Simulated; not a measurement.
## Ga5O8: single-point calculation (part 1 of 2)

Ga5O8 (defect cell, 39 atoms in the cell), computed with DFT, PBEsol, plane waves, PAW, spin-polarised.

The structure derives from a Materials Project entry. Figures and captions count atoms from 1; the log counts them from 0 in places.

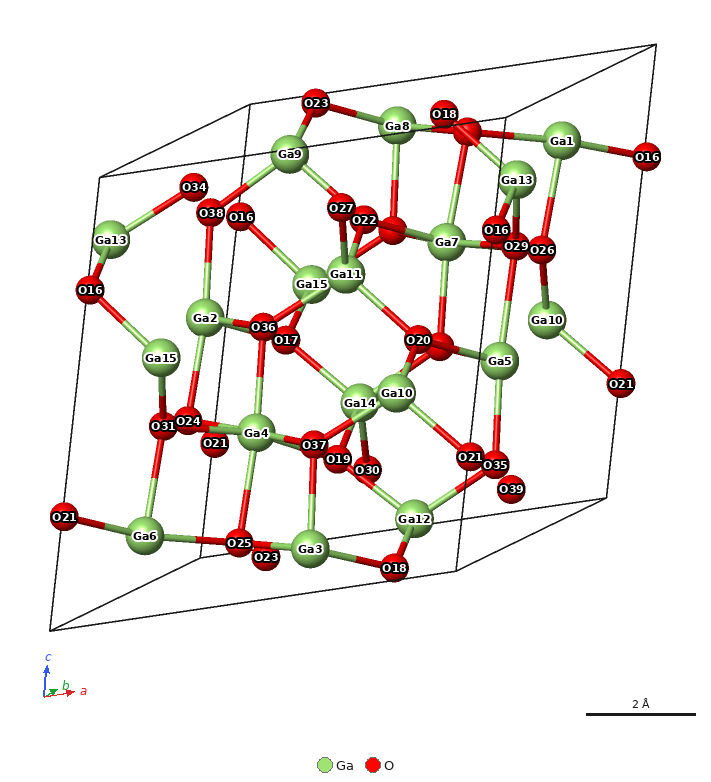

The input geometry (ball-and-stick view of the cell of the calculation, seen slightly off an axis; atoms are numbered from 1 in the order of the input). An atom can appear more than once, as a periodic image. Near neighbours in the periodic cell (some may lie outside the picture): Ga has 6 O at 1.92 to 2.15 Å; Ga has 4 O at 1.83 to 1.88 Å; O has 3 Ga at 1.83 to 1.97 Å; O has 2 Ga at 1.84 to 1.94 Å; O has 4 Ga at 1.85 to 2.15 Å.

**The input**
```yaml
crystal:
  lattice:
    - [4.758267985, -1.5236550137, 5.6478147156]
    - [6.1387111958, 4.5709650412, 0.0036337036]
    - [-1.3804432107, 6.0946200549, 5.6441810121]
  atoms:
    - { symbol: Ga, position: [0.8492305331, 0.8346704623, 0.8342754813] }
    - { symbol: Ga, position: [0.0956789309, 0.581546586, 0.5839934928] }
    - { symbol: Ga, position: [0.5991348403, 0.0852420801, 0.0883334905] }
    - { symbol: Ga, position: [0.3421382828, 0.3370681706, 0.3376822811] }
    - { symbol: Ga, position: [0.9007055426, 0.4245724564, 0.4073897094] }
    - { symbol: Ga, position: [0.1534871442, 0.1642644238, 0.1632490672] }
    - { symbol: Ga, position: [0.6499295214, 0.6639554707, 0.6639153316] }
    - { symbol: Ga, position: [0.4031672714, 0.9187111172, 0.9126676548] }
    - { symbol: Ga, position: [0.2772960148, 0.53943812, 0.9271862674] }
    - { symbol: Ga, position: [0.7917093578, 0.0303407076, 0.4150188219] }
    - { symbol: Ga, position: [0.5407134245, 0.2871554143, 0.6688232931] }
    - { symbol: Ga, position: [0.7157385302, 0.4658704866, 0.0777657274] }
    - { symbol: Ga, position: [0.9692406637, 0.2133774298, 0.8327643111] }
    - { symbol: Ga, position: [0.4576663852, 0.71738347, 0.3271955189] }
    - { symbol: Ga, position: [0.2158231358, 0.9657842693, 0.5797337031] }
    - { symbol: O, position: [1.0062456255, 0.0023690812, 0.7507466315] }
    - { symbol: O, position: [0.2372924613, 0.7673577034, 0.4862308192] }
    - { symbol: O, position: [0.7553623927, 0.2517858128, 0.9989056653] }
    - { symbol: O, position: [0.4884988525, 0.5182100731, 0.2308172591] }
    - { symbol: O, position: [0.7565101427, 0.2406869324, 0.503911017] }
    - { symbol: O, position: [0.009112774, 0.9879672282, 0.2530373426], spin: 0.25 }
    - { symbol: O, position: [0.4976105534, 0.4925799671, 0.7615965766] }
    - { symbol: O, position: [0.2548305973, 0.7450354179, 0.0100817868], spin: 0.25 }
    - { symbol: O, position: [0.092290123, 0.5490389676, 0.3631181643], spin: 0.25 }
    - { symbol: O, position: [0.3377994203, 0.314455361, 0.0991108138] }
    - { symbol: O, position: [0.8358787509, 0.815094263, 0.5981604694] }
    - { symbol: O, position: [0.5898802384, 0.0663391278, 0.8451078613] }
    - { symbol: O, position: [0.6636323004, 0.6855617489, 0.9020792996] }
    - { symbol: O, position: [0.9051470454, 0.4340456575, 0.6589301168] }
    - { symbol: O, position: [0.4170989724, 0.9355121503, 0.1493597972] }
    - { symbol: O, position: [0.1639017107, 0.1797237423, 0.401007996] }
    - { symbol: O, position: [0.4281230363, 0.8995247243, 0.6812198488] }
    - { symbol: O, position: [0.6673730304, 0.646822027, 0.434503829] }
    - { symbol: O, position: [0.1830724825, 0.155514322, 0.9290701888] }
    - { symbol: O, position: [0.9269969695, 0.3986148054, 0.1800026813] }
    - { symbol: O, position: [0.327045627, 0.3475423284, 0.570780097] }
    - { symbol: O, position: [0.5728924523, 0.1046086509, 0.3181650149] }
    - { symbol: O, position: [0.0730462212, 0.6015992444, 0.8156653159] }
    - { symbol: O, position: [0.8142871669, 0.8460811475, 0.0682060258], spin: 0.25 }
  host:
    lattice:
      - [6.1387111958, -1.5236550137, 0.0036337036]
      - [6.1387111958, 1.5236550137, 0.0036337036]
      - [-1.3804432107, 0.0, 5.6441810121]
    atoms:
      - { symbol: Ga, position: [0.3412681387, 0.3412681387, 0.6854226197] }
      - { symbol: Ga, position: [0.6587318613, 0.6587318613, 0.3145773803] }
      - { symbol: Ga, position: [0.9094801626, 0.9094801626, 0.2046027047] }
      - { symbol: Ga, position: [0.0905198374, 0.0905198374, 0.7953972953] }
      - { symbol: O, position: [0.5037665328, 0.5037665328, 0.7440692525] }
      - { symbol: O, position: [0.4962334672, 0.4962334672, 0.2559307475] }
      - { symbol: O, position: [0.8267804946, 0.8267804946, 0.4372337351] }
      - { symbol: O, position: [0.1732195054, 0.1732195054, 0.5627662649] }
      - { symbol: O, position: [0.1652766837, 0.1652766837, 0.1095913527] }
      - { symbol: O, position: [0.8347233163, 0.8347233163, 0.8904086473] }
basis:
  ecutwfc: 420
  xc_grid: 2
kpoints:
  mp_grid: { grid: [2, 2, 2], shift: [0.5, 0.5, 0.5] }
hamiltonian:
  xc: pbesol
scf:
  occupations: { method: gaussian, width: 0.01 }
output:
  forces: true
  eigenvalues: true
magnetization:
  spin_polarized: true
```

Machine: 4 threads of Intel Xeon @ 2.90GHz (Ice Lake), 192 GiB of memory available, shared host.

Launched with:
```bash
dft run input.yaml --threads 4 --pin off --max-ram 10240MiB --backend cpu --events-out ev --progress --plain --runs-dir out
```

**Log**
```
Engine: dft, x86_64-unknown-linux-gnu
Pseudopotentials: kind: paw
Pseudopotential: Ga, paw, valence charge 13, recommended cutoff 420 eV (normal), Ga.paw
Pseudopotential: O, paw, valence charge 6, recommended cutoff 420 eV (normal), O.paw
Functional definition: PBEsol
  exchange = pbesol_x
  correlation = pbesol_c
Crystal: 39 atoms, lattice volume = 422.394 Å³
Basis set: ecut = 420 eV, 8239 PW (Γ), exchange–correlation on 108×108×120 points (8 copies of the dense FFT grid, shifted against one another)
Bands: 209, of which v1, the nominal top of the filled ones, is band 170 counted from 1 (169 counted from 0)
Symmetry: 1 space group operations
Space group: P1 (ITA 1), of the structure as read, at distance tolerance 7.5e-5 Å
Magnetic group: BNS 1.1 (UNI 1), of the structure as read, at distance tolerance 7.5e-5 Å
k-points: 4 of 8 (time reversal used)
Non-local potential: Ga, projectors of the file, l = 0: 2, l = 1: 2, l = 2: 3, l = 3: 1
Non-local potential: O, projectors of the file, l = 0: 2, l = 1: 2, l = 2: 1
PAW form: soft (Blöchl's): semilocal exchange-correlation on the pseudo side does not see the compensation charge
PAW frozen core: Ga, regenerated for the run's functional, and the local potential with it (the file was generated under x = pbe(κ = 0.804, μ = 0.2195149727645171), c = pbe(β = 0.06672455060314922))
PAW frozen core: O, regenerated for the run's functional, and the local potential with it (the file was generated under x = pbe(κ = 0.804, μ = 0.2195149727645171), c = pbe(β = 0.06672455060314922))
PAW one-centre angular grid: Ga, 590 points (default); XC on 64 Gauss nodes
PAW one-centre angular grid: O, 110 points (default); XC on 64 Gauss nodes
Initial density: superposition of atomic densities (chi_scale 0.1, normalization cell, long waves kept (reshape's long-wave potential 0.34 eV rms))
Starting moments: Σ|m| = 1 μB on 4 of 39 sites
Initial wavefunctions: pseudopotential atomic-orbital guess
Functional: x = pbesol(κ = 0.804, μ = 0.12345679012345678), c = pbesol(β = 0.046)
SCF iter   1: F=—  HF=-69623.839795 eV  |F-HF|=—  |Δ(HF+E_count)|=         —  Δρ=5.87e-2 (↑5.78e-2 ↓5.87e-2)  dr2=3.63e1  dr2_m=3.28e-1  M=1.000 μB ∫|m|=1.139 μB  β_m=0.30  ethr=3.10e-3  ⟨swp⟩=6.0  Hψ=5850  notcnv=0  defer=17
preconditioner: auto → Resta (q_TF=auto, 2.630 Å⁻¹)  ε∞=4.3  [insulator: Δε(μ)=0.112 eV  Ē_g=18.445 eV  σ=0.010 eV  W_gap=1.00  n_scr=126 (ndim 8)  ℏωp=33.3 eV  f_vac=0.009  D(μ)=0.00/eV (n_scr^D=0)  ε∞_Penn≈4.3]
spin=Collinear: Resta preconditioning applied to the charge; magnetization (m = ρ↑ − ρ↓) channel mixes plain (no charge-response kernel on spin).
SCF iter   2: F=—  HF=-69618.867400 eV  |F-HF|=—  |Δ(HF+E_count)|=    4.97e0  Δρ=4.62e-2 (↑3.84e-2 ↓4.62e-2)  dr2=2.17e1  dr2_m=4.22e-1  M=1.904 μB ∫|m|=1.966 μB  β_m=0.30  ethr=3.10e-3  ⟨swp⟩=2.5  Hψ=3215  notcnv=0  defer=281
preconditioner: auto → Kerker (q_TF=auto, 2.630 Å⁻¹)  [metal: Δε(μ)=0.007 eV  Ē_g=18.026 eV  σ=0.010 eV  W_gap=0.34  n_scr=126 (ndim 8)  ℏωp=33.3 eV  f_vac=0.009  D(μ)=50.29/eV (n_scr^D=726)]
spin=Collinear: Kerker preconditioning applied to the charge; magnetization (m = ρ↑ − ρ↓) channel mixes plain (no charge-response kernel on spin).
SCF iter   3: F=—  HF=-69616.559021 eV  |F-HF|=—  |Δ(HF+E_count)|=    2.31e0  Δρ=3.28e-2 (↑2.73e-2 ↓3.28e-2)  dr2=8.18e0  dr2_m=6.73e-1  M=2.690 μB ∫|m|=2.745 μB  β_m=0.30  ethr=3.10e-3  ⟨swp⟩=2.0  Hψ=3146  notcnv=0  defer=270
SCF iter   4: F=—  HF=-69614.840624 eV  |F-HF|=—  |Δ(HF+E_count)|=    1.72e0  Δρ=2.65e-2 (↑1.45e-2 ↓2.65e-2)  dr2=4.62e0  dr2_m=7.10e-1  M=3.000 μB ∫|m|=3.088 μB  β_m=0.30  ethr=2.41e-3  ⟨swp⟩=3.0  Hψ=2564  notcnv=0  defer=270
SCF iter   5: F=—  HF=-69614.481892 eV  |F-HF|=—  |Δ(HF+E_count)|=   3.59e-1  Δρ=1.06e-2 (↑1.00e-2 ↓1.06e-2)  dr2=7.41e-1  dr2_m=2.23e-1  M=3.000 μB ∫|m|=3.107 μB  β_m=1.00  ethr=1.36e-3  ⟨swp⟩=2.0  Hψ=1970  notcnv=0  defer=273
SCF iter   6: F=—  HF=-69614.401355 eV  |F-HF|=—  |Δ(HF+E_count)|=   8.05e-2  Δρ=7.03e-3 (↑3.58e-3 ↓7.03e-3)  dr2=3.58e-1  dr2_m=4.39e-2  M=3.000 μB ∫|m|=3.206 μB  β_m=0.30  ethr=2.19e-4  ⟨swp⟩=2.0  Hψ=2634  notcnv=0  defer=273
SCF iter   7: F=—  HF=-69614.443292 eV  |F-HF|=—  |Δ(HF+E_count)|=   4.19e-2  Δρ=4.36e-3 (↑3.46e-3 ↓4.36e-3)  dr2=1.74e-1  dr2_m=1.56e-2  M=3.000 μB ∫|m|=3.218 μB  β_m=1.00  ethr=1.06e-4  ⟨swp⟩=2.0  Hψ=1556  notcnv=0  defer=273
SCF iter   8: F=—  HF=-69614.484835 eV  |F-HF|=—  |Δ(HF+E_count)|=   4.15e-2  Δρ=2.87e-3 (↑1.99e-3 ↓2.87e-3)  dr2=8.14e-2  dr2_m=7.16e-3  M=3.000 μB ∫|m|=3.245 μB  β_m=0.30  ethr=5.14e-5  ⟨swp⟩=2.5  Hψ=2834  notcnv=0  defer=274
SCF iter   9: F=—  HF=-69614.498030 eV  |F-HF|=—  |Δ(HF+E_count)|=   1.32e-2  Δρ=2.08e-3 (↑1.81e-3 ↓2.08e-3)  dr2=6.09e-2  dr2_m=2.27e-3  M=3.000 μB ∫|m|=3.249 μB  β_m=0.30  ethr=2.40e-5  ⟨swp⟩=2.4  Hψ=2619  notcnv=0  defer=274
SCF iter  10: F=—  HF=-69614.501860 eV  |F-HF|=—  |Δ(HF+E_count)|=   3.83e-3  Δρ=3.71e-3 (↑8.99e-4 ↓3.71e-3)  dr2=7.60e-2  dr2_m=1.72e-2  M=3.000 μB ∫|m|=3.258 μB  β_m=0.30  ethr=1.80e-5  ⟨swp⟩=2.4  Hψ=2632  notcnv=0  defer=274
SCF iter  11: F=—  HF=-69614.505764 eV  |F-HF|=—  |Δ(HF+E_count)|=   3.90e-3  Δρ=2.94e-3 (↑6.90e-4 ↓2.94e-3)  dr2=5.57e-2  dr2_m=9.84e-3  M=3.000 μB ∫|m|=3.261 μB  β_m=0.30  ethr=1.80e-5  ⟨swp⟩=2.0  Hψ=1514  notcnv=0  defer=274
SCF iter  12: F=—  HF=-69614.507541 eV  |F-HF|=—  |Δ(HF+E_count)|=   1.78e-3  Δρ=2.49e-3 (↑8.05e-4 ↓2.49e-3)  dr2=4.65e-2  dr2_m=4.31e-3  M=3.000 μB ∫|m|=3.261 μB  β_m=0.30  ethr=1.64e-5  ⟨swp⟩=2.4  Hψ=2621  notcnv=0  defer=274
SCF iter  13: F=—  HF=-69614.506517 eV  |F-HF|=—  |Δ(HF+E_count)|=   1.02e-3  Δρ=1.09e-3 (↑6.57e-4 ↓1.09e-3)  dr2=1.42e-2  dr2_m=6.76e-4  M=3.000 μB ∫|m|=3.263 μB  β_m=0.30  ethr=1.37e-5  ⟨swp⟩=1.9  Hψ=1672  notcnv=0  defer=274
SCF iter  14: F=—  HF=-69614.506130 eV  |F-HF|=—  |Δ(HF+E_count)|=   3.87e-4  Δρ=1.21e-3 (↑3.87e-4 ↓1.21e-3)  dr2=4.72e-3  dr2_m=2.22e-3  M=3.000 μB ∫|m|=3.267 μB  β_m=0.30  ethr=4.18e-6  ⟨swp⟩=2.0  Hψ=2614  notcnv=0  defer=274
SCF iter  15: F=—  HF=-69614.506542 eV  |F-HF|=—  |Δ(HF+E_count)|=   4.12e-4  Δρ=8.33e-4 (↑3.08e-4 ↓8.33e-4)  dr2=1.91e-3  dr2_m=1.10e-3  M=3.000 μB ∫|m|=3.268 μB  β_m=0.30  ethr=1.39e-6  ⟨swp⟩=2.0  Hψ=1992  notcnv=0  defer=274
Mixer restart at iter 15: flushing history
spin-set hold released at iteration 15 (site moments' squared step at or under half its running peak, from the soft ceiling on): the magnetisation degrees of freedom join the quasi-Newton model from the next iteration; the mixer history was flushed
SCF iter  16: F=—  HF=-69614.506884 eV  |F-HF|=—  |Δ(HF+E_count)|=   3.43e-4  Δρ=3.80e-4 (↑2.77e-4 ↓3.80e-4)  dr2=4.37e-4  dr2_m=3.37e-4  M=3.000 μB ∫|m|=3.269 μB  β_m=0.39  ethr=5.64e-7  ⟨swp⟩=2.0  Hψ=2019  notcnv=0  defer=274
preconditioner: auto → Resta (q_TF=auto, 2.630 Å⁻¹)  ε∞=4.7  [insulator: Δε(μ)=0.104 eV  Ē_g=17.324 eV  σ=0.010 eV  W_gap=1.00  n_scr=126 (ndim 8)  ℏωp=33.3 eV  f_vac=0.029  D(μ)=0.00/eV (n_scr^D=0)  ε∞_Penn≈4.7]
spin=Collinear: Resta preconditioning applied to the charge; magnetization (m = ρ↑ − ρ↓) channel mixes plain (no charge-response kernel on spin).
SCF iter  17: F=—  HF=-69614.507181 eV  |F-HF|=—  |Δ(HF+E_count)|=   2.97e-4  Δρ=7.43e-4 (↑1.86e-4 ↓7.43e-4)  dr2=2.33e-3  dr2_m=7.23e-4  M=3.000 μB ∫|m|=3.271 μB  β_m=0.25  ethr=1.29e-7  ⟨swp⟩=2.0  Hψ=2596  notcnv=0  defer=274  recentre
SCF iter  18: F=—  HF=-69614.507171 eV  |F-HF|=—  |Δ(HF+E_count)|=   1.05e-5  Δρ=3.40e-4 (↑1.69e-4 ↓3.40e-4)  dr2=4.38e-4  dr2_m=2.06e-4  M=3.000 μB ∫|m|=3.271 μB  β_m=0.43  ethr=1.29e-7  ⟨swp⟩=2.0  Hψ=2576  notcnv=0  defer=274
SCF iter  19: F=—  HF=-69614.507318 eV  |F-HF|=—  |Δ(HF+E_count)|=   1.47e-4  Δρ=2.38e-4 (↑6.34e-5 ↓2.38e-4)  dr2=3.07e-4  dr2_m=4.61e-5  M=3.000 μB ∫|m|=3.274 μB  β_m=0.42  ethr=1.29e-7  ⟨swp⟩=2.2  Hψ=2688  notcnv=0  defer=274
SCF iter  20: F=—  HF=-69614.507306 eV  |F-HF|=—  |Δ(HF+E_count)|=   1.21e-5  Δρ=1.33e-4 (↑2.49e-5 ↓1.33e-4)  dr2=6.34e-5  dr2_m=1.81e-5  M=3.000 μB ∫|m|=3.274 μB  β_m=0.56  ethr=9.05e-8  ⟨swp⟩=2.0  Hψ=2563  notcnv=0  defer=274
SCF iter  21: F=—  HF=-69614.507769 eV  |F-HF|=—  |Δ(HF+E_count)|=   4.63e-4  Δρ=7.93e-5 (↑1.59e-5 ↓7.93e-5)  dr2=3.73e-5  dr2_m=5.74e-6  M=3.000 μB ∫|m|=3.273 μB  β_m=0.55  ethr=1.87e-8  ⟨swp⟩=2.0  Hψ=2622  notcnv=0  defer=274
SCF iter  22: F=—  HF=-69614.507769 eV  |F-HF|=—  |Δ(HF+E_count)|=   3.35e-7  Δρ=4.85e-5 (↑1.01e-5 ↓4.85e-5)  dr2=1.54e-5  dr2_m=2.16e-6  M=3.000 μB ∫|m|=3.273 μB  β_m=0.54  ethr=1.10e-8  ⟨swp⟩=2.0  Hψ=2094  notcnv=0  defer=274
SCF iter  23: F=—  HF=-69614.507769 eV  |F-HF|=—  |Δ(HF+E_count)|=   1.40e-7  Δρ=8.35e-6 (↑3.95e-6 ↓8.35e-6)  dr2=5.85e-7  dr2_m=6.70e-8  M=3.000 μB ∫|m|=3.274 μB  β_m=0.57  ethr=4.54e-9  ⟨swp⟩=2.0  Hψ=1998  notcnv=0  defer=274
SCF iter  24: F=—  HF=-69614.507769 eV  |F-HF|=—  |Δ(HF+E_count)|=   1.01e-7  Δρ=1.14e-5 (↑2.68e-6 ↓1.14e-5)  dr2=5.88e-7  dr2_m=1.22e-7  M=3.000 μB ∫|m|=3.274 μB  β_m=0.57  ethr=1.73e-10  ⟨swp⟩=2.0  Hψ=2635  notcnv=0  defer=274
SCF iter  25: F=—  HF=-69614.507769 eV  |F-HF|=—  |Δ(HF+E_count)|=   7.29e-9  Δρ=6.37e-6 (↑1.63e-6 ↓6.37e-6)  dr2=3.41e-7  dr2_m=3.53e-8  M=3.000 μB ∫|m|=3.274 μB  β_m=0.50  ethr=1.73e-10  ⟨swp⟩=2.0  Hψ=2081  notcnv=0  defer=274
SCF iter  26: F=-69614.507769 eV  HF=-69614.507769 eV  |F-HF|=1.15e-8  |Δ(HF+E_count)|=   1.00e-9  Δρ=2.12e-6 (↑7.73e-7 ↓2.12e-6)  dr2=2.99e-8  dr2_m=4.59e-9  M=3.000 μB ∫|m|=3.274 μB  ethr=2.95e-11  ⟨swp⟩=10.9  Hψ=7632  notcnv=0
SCF 1 converged in 26 iterations: F = -69614.507769 eV  dr2 = 2.99e-8
  greatest PAW one-centre occupation: 0.998 electrons in one spin orbital (limit 2), on the Ga atom at site 3 (counted from 0), in its partial waves of l = 2
```

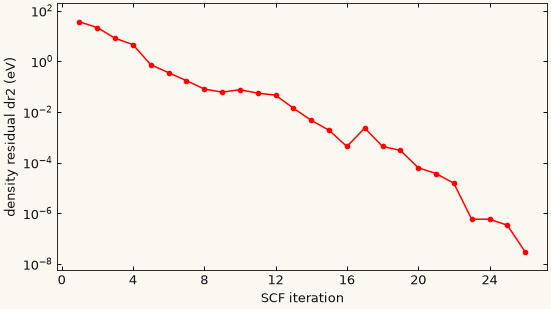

Convergence of the self-consistent field: density residual dr2 against the SCF iteration. The residual comes down, with one marked jump up, by a factor of about 5, at step 17.

```
SCF converged after 26 iterations
Magnetization: 3.0000 μB (171.0000 up, 168.0000 down)
Absolute magnetization: 3.2702 μB (∫|ρ↑−ρ↓|, with the PAW one-centre terms)
Spin contamination: 0.0107 ħ² per cell (⟨S²⟩ above its minimum at these occupations)
Per-site moments (μB) at R_I (Å): [(-0.0016458616105373735, 0.7990750825358792), (-0.00017281418400598742, 0.8072104220808051), (-0.0015339564829362083, 0.7948028306141085), (-0.0001783271608014242, 0.8090729064653291), (-0.000438702532467982, 0.794501929072605), (8.391638128775399e-5, 0.7914389063681052), (0.0003639227267488308, 0.7990314539547287), (-0.0009089446997117118, 0.7954390387954051), (0.0013496603300972747, 0.7579029705541066), (0.001331720717610754, 0.7584569594327614), (0.0008161653708059053, 0.7559068500955487), (0.0006890375341633323, 0.7534605745157047), (0.0005764936367379412, 0.7545854575677434), (0.00024554069881251673, 0.7580382157983465), (0.0010986649690440272, 0.7553699817061591), (0.052992706254361234, 0.7594546199897457), (0.10086716021487718, 0.7601663130824218), (0.04586417632586847, 0.7592476760796583), (0.11766182659756609, 0.7620377614840095), (0.022801898875846303, 0.7620881303847915), (0.5163332368286504, 0.7584569594327614), (0.022149138110033047, 0.7611756801045458), (0.53052759836295, 0.7592804804442388), (0.2172153228197321, 0.794501929072605), (0.007702034147545033, 0.7711727721149929), (0.008628550984824188, 0.7727224867693586), (0.011434438108453529, 0.7695938296381509), (0.04336429058031923, 0.7668337801758122), (0.022948786343147565, 0.7680888949405572), (0.04201291969512071, 0.7667225662825055), (0.036722935580373636, 0.762638396424868), (0.037465461841029016, 0.7553699817061591), (0.008926154264196328, 0.7580382157983465), (0.030974778729886427, 0.7545854575677434), (0.047358305726554764, 0.7534605745157047), (0.04550174623632737, 0.7559068500955487), (0.01988619721670508, 0.7591659782961259), (0.01831798208890136, 0.7579029705541066), (0.6087451230915957, 0.8007162861621308)]
Free energy (F): -69614.507769 eV
Harris-Foulkes:  -69614.507769 eV  (|F-HF|=1.15e-8)
Internal energy: -69614.507769 eV  (E = F + TS)
E sigma→0 (E₀):  -69614.507769 eV
Fermi energy:    7.398336 eV
--- Per-component energies (eV) ---
  E_band       = -643.798828
  E_kinetic    = 5929.374663
  E_local      = -36278.588564  (includes V_loc(G=0)·N_el)
  E_nonlocal   = 7673.503348
  E_hartree    = 16182.362174
  E_xc         = -2745.146284
  E_vxc        = -3080.690281  (∫ρ·V_xc dr)
  E_paw        = -33033.307570  (= ΣΔE_a)
  E_vpaw       = -7252.174764  (= ΣTr[D̂ρ^β])
  E_aug_tail   = 0.056653  (compensation charges beyond the density's cutoff)
  E_ewald      = -27356.553766
  E_core_change = 13.791577  (= ΣΔE_core)
  E_smearing   = -0.000000  (= −TS)
  E_closure    = -0.000000  (closes the sum)
  Σ components = -69614.507769   (vs F -69614.507769, Δ=0.00e0)
```

Timing: the run behind this (39 atoms in its input) took 66 s of wall time on 4 threads of Intel Xeon Platinum 8375C (Ice Lake). The machine was shared, so the time is rough. The program was a development build.
